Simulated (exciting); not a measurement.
# Core excitons at the Se K edge of CaSe

Wanted: the near-edge spectrum and the bound core excitons at the Se K edge of CaSe.

Main program and level: exciting sodium; X-ray absorption, core-level Bethe-Salpeter equation, exchange and statically screened direct term, Tamm-Dancoff, all-electron LAPW+lo LDA.

The database entry behind the starting cell differs from later determinations by our own check (0.1 to 0.3 % short, probably kX units), so it need not match the best structure at ambient conditions.

## 1. The structure

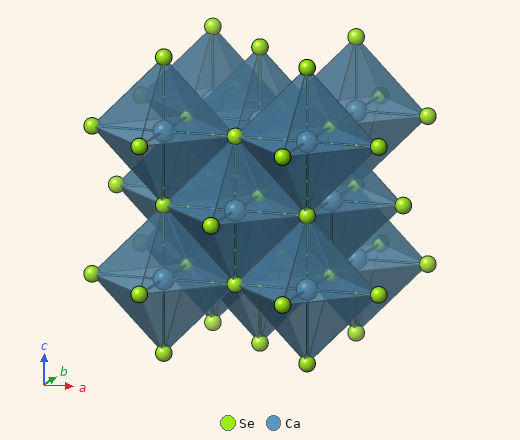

Start, viewed slightly off an axis; selenium green, calcium blue. This picture shows the conventional cell, with its axes. Some periodic images of atoms are drawn too.

Structure file:

```cif
data_structure
_symmetry_space_group_name_H-M 'Fm-3m'
_symmetry_Int_Tables_number 225
_cell_length_a 5.9120
_cell_length_b 5.9120
_cell_length_c 5.9120
_cell_angle_alpha 90.000
_cell_angle_beta 90.000
_cell_angle_gamma 90.000
_cell_volume 206.63
loop_
_atom_site_label
_atom_site_type_symbol
_atom_site_symmetry_multiplicity
_atom_site_Wyckoff_symbol
_atom_site_fract_x
_atom_site_fract_y
_atom_site_fract_z
_atom_site_occupancy
Se1 Se 4 b 0.50000 0.00000 0.00000 1
Ca1 Ca 4 a 0.00000 0.00000 0.00000 1
```

Differences between curves are given as r.m.s. difference over r.m.s. height.

## 2. Ground state

The species files are the program's own, with muffin-tin radii set in the input.

The input, input.xml:

```
<input>
  <title>CaSe</title>
  <structure speciespath="." autormt="false" epslat="1.0e-5">
    <crystal>
      <basevect>0.0000000000 5.5860304234 5.5860304234</basevect>
      <basevect>5.5860304234 0.0000000000 5.5860304234</basevect>
      <basevect>5.5860304234 5.5860304234 0.0000000000</basevect>
    </crystal>
    <species speciesfile="Se.xml" rmt="2.300">
      <atom coord="0.5000000000 0.5000000000 0.5000000000"/>
    </species>
    <species speciesfile="Ca.xml" rmt="2.464">
      <atom coord="0.0000000000 0.0000000000 0.0000000000"/>
    </species>
  </structure>
  <groundstate do="fromscratch" xctype="LDA_PW" ngridk="4 4 4" rgkmax="7" gmaxvr="14" nempty="8" swidth="0.001" maxscl="100" epsengy="1e-5"/>
</input>
```

Run with:

```sh
> OMP_NUM_THREADS=1 mpirun -n 4 exciting
```

Numbers of over 12 decimals in the logs are rounded to 6 here.

The log of the run:

```text
EXCITING SODIUM started
********************************************************************************
* Ground-state run starting from atomic densities                              *
********************************************************************************
+ Starting initialization                                                      +
[... lattice and species ...]
 Spin treatment                             :    spin-unpolarised
 Number of Bravais lattice symmetries       :      48
[...]
+ Self-consistent loop stopped                                                 +
 STATE.OUT is written
********************************************************************************
* Groundstate module stopped                                                   *
********************************************************************************
 Total time spent (seconds)                 :        71.38
- CAUTION! Warnings have been written in file WARNING.OUT !                    -
| EXCITING SODIUM stopped                                                      =
[key lines of the parts left out:]
Total energy                               :     -3106.02219006
Fermi energy                               :         0.15563947
```

The job ended after 72 s (4 MPI ranks of Arm Neoverse V2, shared host).

The warnings file holds hints only, no warning.

The mesh shows a gap of 1.87 eV. Core levels (Dirac, from the valence top):

```tsv
atom	level	energy (eV)
Se	2s1/2	-1596.6
Se	2p1/2	-1433.0
Se	2p3/2	-1391.3
Se	3s1/2	-205.2
Se	3p1/2	-149.2
Se	3p3/2	-143.4
Ca	1s1/2	-3930.1
Ca	2s1/2	-405.4
Ca	2p1/2	-329.4
Ca	2p3/2	-325.7
```

## 3. A richer basis for the empty states

Each species file gets more local orbitals, built from u and its energy derivative at 0.15 Ha and u at 0.9 Ha.

input.xml is that of step 2.

The input, SPECIES.xml, added lines:

```
<lo l="L">  <!-- L = 0, 1, 2 -->
  <wf matchingOrder="0" trialEnergy="0.1500" searchE="false"/>
  <wf matchingOrder="1" trialEnergy="0.1500" searchE="false"/>
  <wf matchingOrder="0" trialEnergy="0.9000" searchE="false"/>
</lo>
```

Run with:

```sh
> OMP_NUM_THREADS=1 mpirun -n 4 exciting
```

The log of the run:

```text
EXCITING SODIUM started
********************************************************************************
* Ground-state run starting from atomic densities                              *
********************************************************************************
+ Starting initialization                                                      +
[... lattice and species ...]
 Spin treatment                             :    spin-unpolarised
 Number of Bravais lattice symmetries       :      48
[...]
+ Self-consistent loop stopped                                                 +
 STATE.OUT is written
********************************************************************************
* Groundstate module stopped                                                   *
********************************************************************************
 Total time spent (seconds)                 :        11.33
- CAUTION! Warnings have been written in file WARNING.OUT !                    -
| EXCITING SODIUM stopped                                                      =
[key lines of the parts left out:]
Total energy                               :     -3106.02261266
Fermi energy                               :         0.15575857
```

Wall time 12 s (4 MPI ranks).

Against the first ground state the total energy moves by -6 meV an atom and the gap by 0.00 eV.

## 4. Screening, kernels and BSE for Se atom 1

The absorber has 6 Ca at 2.96 Å (octahedral, site symmetry m-3m).

Edit input.xml of step 3 so:

```diff
@@ -15,3 +15,20 @@
   </structure>
-  <groundstate do="fromscratch" xctype="LDA_PW" ngridk="4 4 4" rgkmax="7" gmaxvr="14" nempty="8" swidth="0.001" maxscl="100" epsengy="1e-5"/>
+  <groundstate do="skip" xctype="LDA_PW" ngridk="4 4 4" rgkmax="7" gmaxvr="14" nempty="8" swidth="0.001" maxscl="100" epsengy="1e-5"/>
+  <xs xstype="BSE" ngridk="5 5 5" ngridq="5 5 5" vkloff="0.097 0.273 0.493" rgkmax="7" nempty="29" gqmax="3" lmaxapwwf="5" lmaxemat="2" broad="0.04300" tevout="true">
+    <energywindow intv="457.971 459.588" points="439"/>
+    <screening screentype="full" nempty="48"/>
+    <BSE xas="true" xasspecies="1" xasatom="1" xasedge="K" bsetype="singlet" nstlxas="1 25"/>
+    <qpointset>
+      <qpoint>0 0 0</qpoint>
+    </qpointset>
+    <plan>
+      <doonly task="xsgeneigvec"/>
+      <doonly task="writepmatxs"/>
+      <doonly task="scrgeneigvec"/>
+      <doonly task="scrwritepmat"/>
+      <doonly task="screen"/>
+      <doonly task="scrcoulint"/>
+      <doonly task="exccoulint"/>
+    </plan>
+  </xs>
 </input>
```

The input, input.xml for the last start (plan only):

```
  <plan>
    <doonly task="bse"/>
  </plan>
```

Run with:

```sh
> OMP_NUM_THREADS=1 mpirun -n 4 exciting
> OMP_NUM_THREADS=4 exciting
```

The log of the run:

```text
| EXCITING SODIUM started for task xsgeneigvec ( 301)                          =
One-shot GS runs for BSE calculations
One-shot GS runs for k+qmt/2 grids
Info(xsgeneigvec): Generating eigenvectors for Q-point      1
Info(xsgeneigvec): Generation of eigenvectors finished
| EXCITING SODIUM started for task writepmatxs ( 320)                          =
Info(writepmatxs): Momentum matrix elements finished
| EXCITING SODIUM started for task scrgeneigvec ( 401)                         =
One-shot GS runs for BSE calculations
One-shot GS runs for k+qmt/2 grids
[...]
Info(setup_bse_block): Setting up RR part of hamiltonian
Info(setup_bse_block): Singlet spin state
Info(bse): Diagonalizing RR Hamiltonian (TDA)
Info(bse): Invoking Lapack routine ZHEEVR
      6250 eigen solutions found in the interval:
         i1=       1 i2=    6250
Info(bse): Writing excition energies and oscillator strengths to text file.
Info(makespectrum_dist): Making spectrum using formula for coupling with time reversed AR basis.
Info(makespectrum_dist): Using formalism for vanishing momentum transfer.
Info(writederived): Writing quantities derived from the macroscopic dielectric function.
Info(bselauncher): Spectrum finished for iqmt=  1
Info(bselauncher): All done for BSE type singlet
```

Run time: 22 min. Hardware: 4 MPI ranks.

Wall time by task: xsgeneigvec 3.5 s, writepmatxs 7.9 s, scrgeneigvec 2.6 s, scrwritepmat 1.8 s, screen 94 s, scrcoulint 7.8 min, exccoulint 10 min, bse 2 min.

The Se K spectrum of Se atom 1 (energy from the Kohn–Sham onset, core level to the lowest empty state found on the meshes used, 12474.02 eV; the ground-state mesh sets it, and the shifted mesh has its lowest transition 0.08 eV above it; Im ε scaled to the maximum of the singlet run; cut below the end of the band set):

```tsv
E (eV)	Im ε
-8.0	0.03
-7.0	0.03
-6.0	0.04
-5.0	0.05
-4.0	0.07
-3.0	0.09
-2.0	0.13
-1.0	0.22
0.0	0.41
1.0	0.69
2.0	0.91
3.0	1.00
4.0	0.97
5.0	0.99
6.0	0.97
7.0	0.76
8.0	0.53
9.0	0.40
10.0	0.37
11.0	0.36
12.0	0.35
13.0	0.38
14.0	0.45
15.0	0.49
16.0	0.48
17.0	0.44
18.0	0.41
19.0	0.41
20.0	0.42
21.0	0.44
```

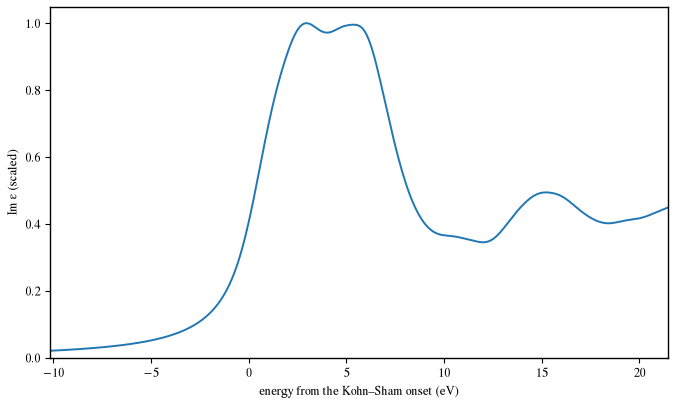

The Se K edge of Se atom 1.

Maxima (height): 2.9 eV (1.00), 5.3 eV (1.00) and 15.3 eV (0.49).

The Hamiltonian has 6250 rows. The lowest groups of eigenvalues and the brightest ones, on the scale above (the program counts from the shifted mesh's onset, 0.08 eV higher). Core spinors bring spin-forbidden partners, so dark means forbidden by spin or by symmetry, and the shifted mesh splits states that symmetry would keep together:

```tsv
energy (eV)	states within 10 meV	relative strength
-0.287	2	0.0088
-0.109	2	0.0082
-0.094	2	0.022
0.032	2	0.0012
0.060	2	0.10
0.097	2	0.012
4.226	2	0.52
4.559	2	0.43
4.573	4	0.82
5.839	2	0.47
5.855	4	1.00
6.356	4	0.44
6.665	4	0.43
```

## 5. Independent particles

Edit input.xml of step 4 so:

```diff
@@ -19,3 +19,3 @@
     <screening screentype="full" nempty="48"/>
-    <BSE xas="true" xasspecies="1" xasatom="1" xasedge="K" bsetype="singlet" nstlxas="1 25"/>
+    <BSE xas="true" xasspecies="1" xasatom="1" xasedge="K" bsetype="IP" nstlxas="1 25"/>
     <qpointset>
@@ -24,9 +24,3 @@
     <plan>
-      <doonly task="xsgeneigvec"/>
-      <doonly task="writepmatxs"/>
-      <doonly task="scrgeneigvec"/>
-      <doonly task="scrwritepmat"/>
-      <doonly task="screen"/>
-      <doonly task="scrcoulint"/>
-      <doonly task="exccoulint"/>
+      <doonly task="bse"/>
     </plan>
```

Run with:

```sh
> OMP_NUM_THREADS=4 exciting
```

The log of the run:

```text
| EXCITING SODIUM started for task bse ( 445)                                  =
Info(bselauncher): Init time:    0.528709
Info(bselauncher): Setting up and diagonalizing BSE Hamiltonian.
Info(bselauncher): Using momentum transfer vectors from list :   1 to  1
Info(bselauncher): Distributing qmt-points over   1 processes.
Info(bselauncher): BSE type: IP
Info(bselauncher): Momentum transfer list index: iqmt=  1
Info(bselauncher): Momentum transfer: vqmtl=   0.000   0.000   0.000
Info(bse): Inspecting occupations...
Info(setranges_modxs): Number of non-reduced k-points:      125
[...]
highest unoccupied state:  38
  Opening gap with a scissor of:      0.000/H      0.000/eV
Info(select_transitions): Number of participating transitions:    6250
Info(bse): Selecting transitions...
Info(bse):bsegap (eV): 12474.100396
Info(bse): IP requested, nothing much to do
Info(bse): Writing excition energies and oscillator strengths to text file.
Info(makespectrum_dist): Making spectrum using formula for coupling with time reversed AR basis.
Info(makespectrum_dist): Using formalism for vanishing momentum transfer.
Info(writederived): Writing quantities derived from the macroscopic dielectric function.
Info(bselauncher): Spectrum finished for iqmt=  1
Info(bselauncher): All done for BSE type IP
```

Run time: 1.5 s. Hardware: 4 threads.

Maxima (height): 7.6 eV (0.95) and 16.7 eV (0.54). Against the singlet run the r.m.s. difference is 42 %. Moving the earlier curve by +2.4 eV leaves 20 %. The highest maximum lies at 7.6 eV (0.95), against 2.9 eV (1.00).

## 6. Exchange alone

Edit input.xml of step 5 so:

```diff
@@ -19,3 +19,3 @@
     <screening screentype="full" nempty="48"/>
-    <BSE xas="true" xasspecies="1" xasatom="1" xasedge="K" bsetype="IP" nstlxas="1 25"/>
+    <BSE xas="true" xasspecies="1" xasatom="1" xasedge="K" bsetype="RPA" nstlxas="1 25"/>
     <qpointset>
```

Run with:

```sh
> OMP_NUM_THREADS=4 exciting
```

The log of the run:

```text
| EXCITING SODIUM started for task bse ( 445)                                  =
Info(bselauncher): Init time:    0.530713
Info(bselauncher): Setting up and diagonalizing BSE Hamiltonian.
Info(bselauncher): Using momentum transfer vectors from list :   1 to  1
Info(bselauncher): Distributing qmt-points over   1 processes.
Info(bselauncher): BSE type: RPA
Info(bselauncher): Momentum transfer list index: iqmt=  1
Info(bselauncher): Momentum transfer: vqmtl=   0.000   0.000   0.000
Info(bse): Inspecting occupations...
Info(setranges_modxs): Number of non-reduced k-points:      125
[...]
Info(setup_bse_block): Setting up RR part of hamiltonian
Info(setup_bse_block): Using RPA approximation
Info(bse): Diagonalizing RR Hamiltonian (TDA)
Info(bse): Invoking Lapack routine ZHEEVR
      6250 eigen solutions found in the interval:
         i1=       1 i2=    6250
Info(bse): Writing excition energies and oscillator strengths to text file.
Info(makespectrum_dist): Making spectrum using formula for coupling with time reversed AR basis.
Info(makespectrum_dist): Using formalism for vanishing momentum transfer.
Info(writederived): Writing quantities derived from the macroscopic dielectric function.
Info(bselauncher): Spectrum finished for iqmt=  1
Info(bselauncher): All done for BSE type RPA
```

It took 2.1 min on 4 threads.

Maxima (height): 7.6 eV (0.95) and 16.7 eV (0.54). The spectrum is that of the independent-particle run within 1 %.

## 7. Direct term alone

Edit input.xml of step 6 so:

```diff
@@ -19,3 +19,3 @@
     <screening screentype="full" nempty="48"/>
-    <BSE xas="true" xasspecies="1" xasatom="1" xasedge="K" bsetype="RPA" nstlxas="1 25"/>
+    <BSE xas="true" xasspecies="1" xasatom="1" xasedge="K" bsetype="triplet" nstlxas="1 25"/>
     <qpointset>
```

Run with:

```sh
> OMP_NUM_THREADS=4 exciting
```

The log of the run:

```text
| EXCITING SODIUM started for task bse ( 445)                                  =
Info(bselauncher): Init time:    0.522246
Info(bselauncher): Setting up and diagonalizing BSE Hamiltonian.
Info(bselauncher): Using momentum transfer vectors from list :   1 to  1
Info(bselauncher): Distributing qmt-points over   1 processes.
Info(bselauncher): BSE type: triplet
Info(bselauncher): Momentum transfer list index: iqmt=  1
Info(bselauncher): Momentum transfer: vqmtl=   0.000   0.000   0.000
Info(bse): Inspecting occupations...
[...]
Info(setup_bse_block): Setting up RR part of hamiltonian
Info(setup_bse_block): Triplet spin state
Info(bse): Diagonalizing RR Hamiltonian (TDA)
Info(bse): Invoking Lapack routine ZHEEVR
      6250 eigen solutions found in the interval:
         i1=       1 i2=    6250
Info(bse): Writing excition energies and oscillator strengths to text file.
Info(makespectrum_dist): Making spectrum using formula for coupling with time reversed AR basis.
Info(makespectrum_dist): Using formalism for vanishing momentum transfer.
Info(writederived): Writing quantities derived from the macroscopic dielectric function.
Info(bselauncher): Spectrum finished for iqmt=  1
Info(bselauncher): All done for BSE type triplet
```

The job ended after 2 min (4 threads).

Maxima (height): 2.9 eV (1.00), 5.3 eV (1.00) and 15.3 eV (0.49). The spectrum is that of the singlet run within 1 %.

## 8. Another input

In this try the input is made faulty on purpose, to show what that does.

Edit input.xml of step 7 so:

```diff
@@ -16,6 +16,6 @@
   <groundstate do="skip" xctype="LDA_PW" ngridk="4 4 4" rgkmax="7" gmaxvr="14" nempty="8" swidth="0.001" maxscl="100" epsengy="1e-5"/>
-  <xs xstype="BSE" ngridk="5 5 5" ngridq="5 5 5" vkloff="0.097 0.273 0.493" rgkmax="7" nempty="29" gqmax="3" lmaxapwwf="5" lmaxemat="2" broad="0.04300" tevout="true">
+  <xs xstype="BSE" ngridk="5 5 5" ngridq="5 5 5" vkloff="0.097 0.273 0.493" rgkmax="7" nempty="29" gqmax="0.6" lmaxapwwf="5" lmaxemat="2" broad="0.04300" tevout="true">
     <energywindow intv="457.971 459.588" points="439"/>
     <screening screentype="full" nempty="48"/>
-    <BSE xas="true" xasspecies="1" xasatom="1" xasedge="K" bsetype="triplet" nstlxas="1 25"/>
+    <BSE xas="true" xasspecies="1" xasatom="1" xasedge="K" bsetype="singlet" nstlxas="1 25"/>
     <qpointset>
@@ -24,3 +24,6 @@
     <plan>
-      <doonly task="bse"/>
+      <doonly task="xsgeneigvec"/>
+      <doonly task="screen"/>
+      <doonly task="scrcoulint"/>
+      <doonly task="exccoulint"/>
     </plan>
```

The input, input.xml for the last start (plan only):

```
  <plan>
    <doonly task="bse"/>
  </plan>
```

Run with:

```sh
> OMP_NUM_THREADS=1 mpirun -n 4 exciting
> OMP_NUM_THREADS=4 exciting
```

The log of the run:

```text
| EXCITING SODIUM started for task xsgeneigvec ( 301)                          =
One-shot GS runs for BSE calculations
One-shot GS runs for k+qmt/2 grids
Info(xsgeneigvec): Generating eigenvectors for Q-point      1
Info(xsgeneigvec): Generation of eigenvectors finished
| EXCITING SODIUM started for task screen ( 430)                               =
Info(screenlauncher): Calculating screening for unshifted q-grid.
Info(screenlauncher): Number of q points:      10
Info(screenlauncher): lowest (partially)  unoccupied state:     14
[...]
Info(setup_bse_block): Setting up RR part of hamiltonian
Info(setup_bse_block): Singlet spin state
Info(bse): Diagonalizing RR Hamiltonian (TDA)
Info(bse): Invoking Lapack routine ZHEEVR
      6250 eigen solutions found in the interval:
         i1=       1 i2=    6250
Info(bse): Writing excition energies and oscillator strengths to text file.
Info(makespectrum_dist): Making spectrum using formula for coupling with time reversed AR basis.
Info(makespectrum_dist): Using formalism for vanishing momentum transfer.
Info(writederived): Writing quantities derived from the macroscopic dielectric function.
Info(bselauncher): Spectrum finished for iqmt=  1
Info(bselauncher): All done for BSE type singlet
```

It took 5.2 min on 4 MPI ranks.

Wall time by task: xsgeneigvec 3.7 s, screen 28 s, scrcoulint 2.4 min, exccoulint 4.3 s, bse 2.2 min.

The input has a fault: the cutoff of the kernels is far too low. The spectrum differs from the singlet run by 20 % r.m.s. The highest maximum lies at 6.2 eV (0.99), against 2.9 eV (1.00). The first bright state moves from 0.06 to 0.11 eV. The kernels miss the short-range part of the Coulomb interaction, its components above their cutoff.

```tsv
E (eV)	first run	this run
-8.0	0.03	0.02
-7.0	0.03	0.03
-6.0	0.04	0.03
-5.0	0.05	0.04
-4.0	0.07	0.05
-3.0	0.09	0.07
-2.0	0.13	0.09
-1.0	0.22	0.15
0.0	0.41	0.26
1.0	0.69	0.45
2.0	0.91	0.61
3.0	1.00	0.74
4.0	0.97	0.80
5.0	0.99	0.88
6.0	0.97	0.98
7.0	0.76	0.89
8.0	0.53	0.64
9.0	0.40	0.46
10.0	0.37	0.40
11.0	0.36	0.38
12.0	0.35	0.36
13.0	0.38	0.38
14.0	0.45	0.45
15.0	0.49	0.52
16.0	0.48	0.53
17.0	0.44	0.50
18.0	0.41	0.46
19.0	0.41	0.46
20.0	0.42	0.47
21.0	0.44	0.50
```

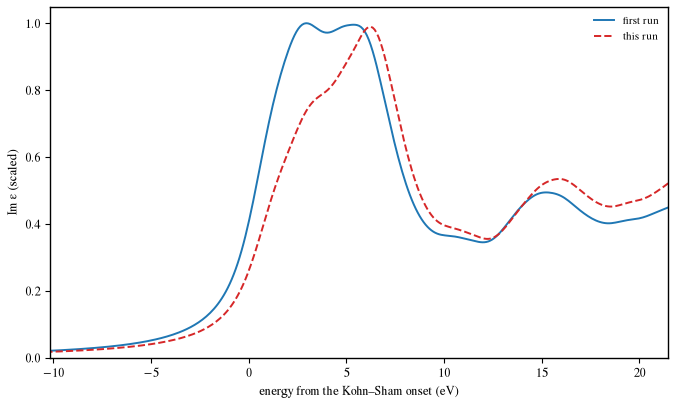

This run beside the first singlet run.

## 9. Ground state with other settings

In this try the input is made faulty on purpose, to show what that does.

The input, input.xml:

```
<input>
  <title>CaSe</title>
  <structure speciespath="." autormt="false" epslat="1.0e-5">
    <crystal>
      <basevect>0.0000000000 5.5860304234 5.5860304234</basevect>
      <basevect>5.5860304234 0.0000000000 5.5860304234</basevect>
      <basevect>5.5860304234 5.5860304234 0.0000000000</basevect>
    </crystal>
    <species speciesfile="Se.xml" rmt="2.300">
      <atom coord="0.5000000000 0.5000000000 0.5000000000"/>
    </species>
    <species speciesfile="Ca.xml" rmt="2.464">
      <atom coord="0.0000000000 0.0000000000 0.0000000000"/>
    </species>
  </structure>
  <groundstate do="fromscratch" xctype="LDA_PW" ngridk="4 4 4" rgkmax="4.5" gmaxvr="14" nempty="8" swidth="0.001" maxscl="100" epsengy="1e-5"/>
</input>
```

SPECIES.xml, added lines is that of step 3.

Run with:

```sh
> OMP_NUM_THREADS=1 mpirun -n 4 exciting
```

The log of the run:

```text
EXCITING SODIUM started
********************************************************************************
* Ground-state run starting from atomic densities                              *
********************************************************************************
+ Starting initialization                                                      +
[... lattice and species ...]
 Spin treatment                             :    spin-unpolarised
 Number of Bravais lattice symmetries       :      48
[...]
+ Self-consistent loop stopped                                                 +
 STATE.OUT is written
********************************************************************************
* Groundstate module stopped                                                   *
********************************************************************************
 Total time spent (seconds)                 :        11.34
- CAUTION! Warnings have been written in file WARNING.OUT !                    -
| EXCITING SODIUM stopped                                                      =
[key lines of the parts left out:]
Total energy                               :     -3105.89535435
Fermi energy                               :         0.14088633
```

Wall time 12 s (4 MPI ranks).

Against the second ground state the total energy moves by 1731 meV an atom and the gap by 0.33 eV.

(Continued in part 2 of 2.)

[Banner, clock and machine lines of the logs are left out without a mark of their own.]

[Logs are printed without paths, hosts, clocks, repeated set-up lines and the standing remarks that a program may print on its own settings, such as how far it seeks lower states.]

[Hosts, paths, dates, database ids (printed as entryN), source tags and the programs' standing remarks are cut or masked in the printed files.]
